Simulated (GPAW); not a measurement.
## Electronic structure of Ta$_{2}$N in real space

Input file:

```
from ase import Atoms
from ase.dft.bandgap import bandgap
from ase.io import write
from ase.units import Bohr, GPa
from gpaw import GPAW, PW, setup_paths
from gpaw.elf import elf_from_dft_calculation

setup_paths.insert(0, '.')

atoms = Atoms(['Ta', 'Ta', 'N'],
              cell=[[3.112861506, 0.0, 0.0],
                    [-1.556430753, 2.6958171426, 0.0],
                    [0.0, 0.0, 4.869841]],
              scaled_positions=[[0.3333333333, 0.6666666667, 0.254711],
                                [0.6666666667, 0.3333333333, 0.745289],
                                [0.0, 0.0, 0.0]],
              pbc=True)

calc = GPAW(mode=PW(680),
            xc='WC',
            kpts={'size': (5, 5, 3), 'gamma': True},
            occupations={'name': 'fermi-dirac', 'width': 0.01},
            nbands=30,
            convergence={'density': 1e-05, 'energy': 1e-05},
            maxiter=150,
            txt='gpaw.txt')
atoms.calc = calc
energy = atoms.get_potential_energy()
forces = atoms.get_forces()
stress = atoms.get_stress()
calc.write('gs.gpw')
write('result.traj', atoms)
print(f'Energy: {energy:.6f} eV')
print('Forces (eV/A):')
print(forces.round(4))
print('Stress (GPa):', (stress / GPa).round(3))
print('Fermi level:', round(calc.get_fermi_level(), 4), 'eV')
print(f'Gap: {bandgap(calc)[0]:.4f} eV, direct: {bandgap(calc, direct=True)[0]:.4f} eV')

# fields on the real-space grid
write('density.cube', atoms, data=calc.get_pseudo_density() * Bohr**3)
write('potential.cube', atoms, data=calc.get_electrostatic_potential())
write('elf.cube', atoms, data=elf_from_dft_calculation(calc).data)
```

Run with:

```sh
gpaw-setup -f WC N Ta
OMP_NUM_THREADS=1 python run.py
```

Below, planes, directions and counts refer to the conventional cell (a = 3.11 Å, b = 3.11 Å, c = 4.87 Å, α = 90.00°, β = 90.00°, γ = 120.00°).

Space group P-3m1; a structure from a database of computed crystals, not necessarily the ambient phase; not relaxed (largest force 1.1 eV/Å); computed pressure about −9 GPa in this cell.

The calculation used Kohn-Sham DFT of a periodic cell, WC, PAW data sets made by gpaw-setup for the functional (GPAW 26.7.0).

The density is the valence pseudo-density of a PAW calculation; it isn't the true density close to the nuclei.

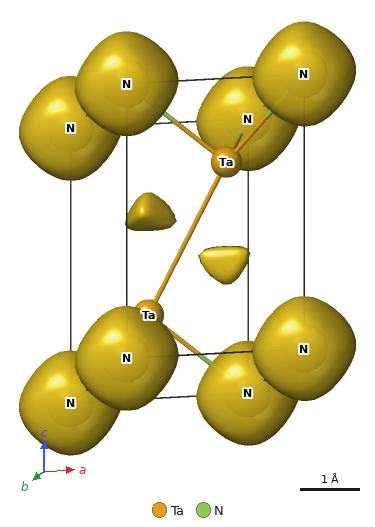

Figure 1. Isosurface of the ELF at 0.65 (yellow), seen at an oblique angle. Core shells and regions of very low density are left out. Sticks mark near contacts.

> Identify the bonds, lone pairs and shells in this picture.

At this value the surface marks out one region wrapped around N (its valence shell) and two pockets between the atoms, centred on no nucleus (multi-centre or interstitial), counted in one cell of 3 atoms. Regions shared between cells count once. Profiles from the grid: Ta–N (2.18 Å): the ELF peaks at about 0.80 in the valence shell of N, 0.6 Å from its nucleus, and drops to about 0.20 between the two atoms (no localised pair shows between them). Ta–Ta (2.99 Å): the ELF is about 0.35 at the midpoint.

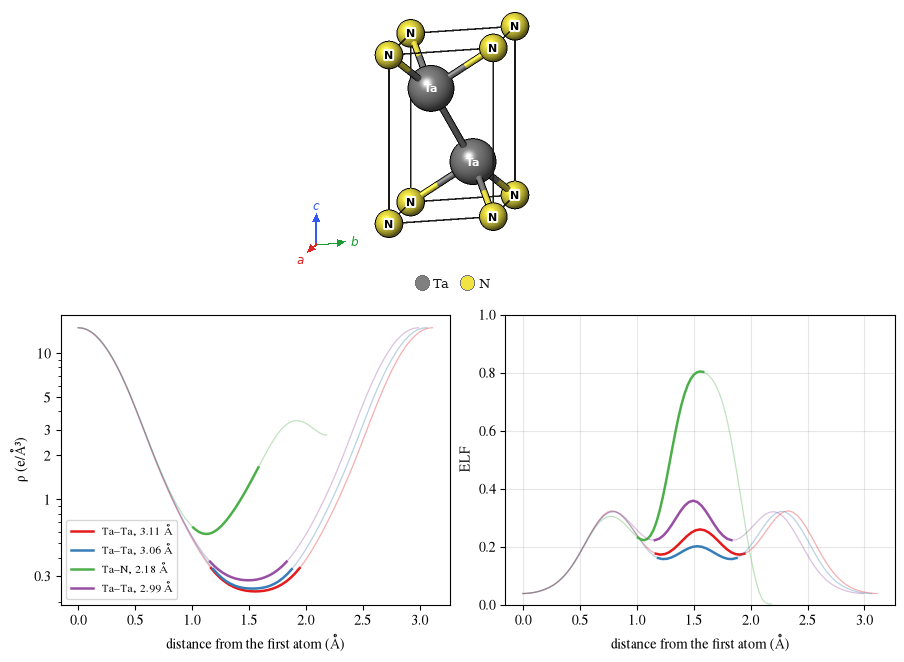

Figure 2. Valence charge density (pseudo) and electron localisation function along straight lines between neighbouring atoms. Thin, pale parts lie inside the atomic spheres. The structure is drawn too.

> What can be read from the curves?

Ta–Ta (3.11 Å): ρ at the midpoint is about 0.24 e/Å³; the ELF is about 0.25 at the midpoint; no localised pair shows between them.
Ta–Ta (3.06 Å): ρ is about 0.25 e/Å³ halfway; the ELF is about 0.20 at the midpoint; no localised pair shows between them.
Ta–N (2.18 Å): the density is about 0.59 e/Å³ at the midpoint; the ELF peaks at about 0.80 in the valence shell of N, 0.6 Å from its nucleus, and drops to about 0.20 between the two atoms: no localised pair shows between them.
Ta–Ta (2.99 Å): the density is about 0.28 e/Å³ at the midpoint; the ELF is about 0.35 at the midpoint.

Cost: the GPAW run behind this (3 atoms in its input) took 17 s on one thread of Arm Neoverse V1. The host was shared with other jobs.
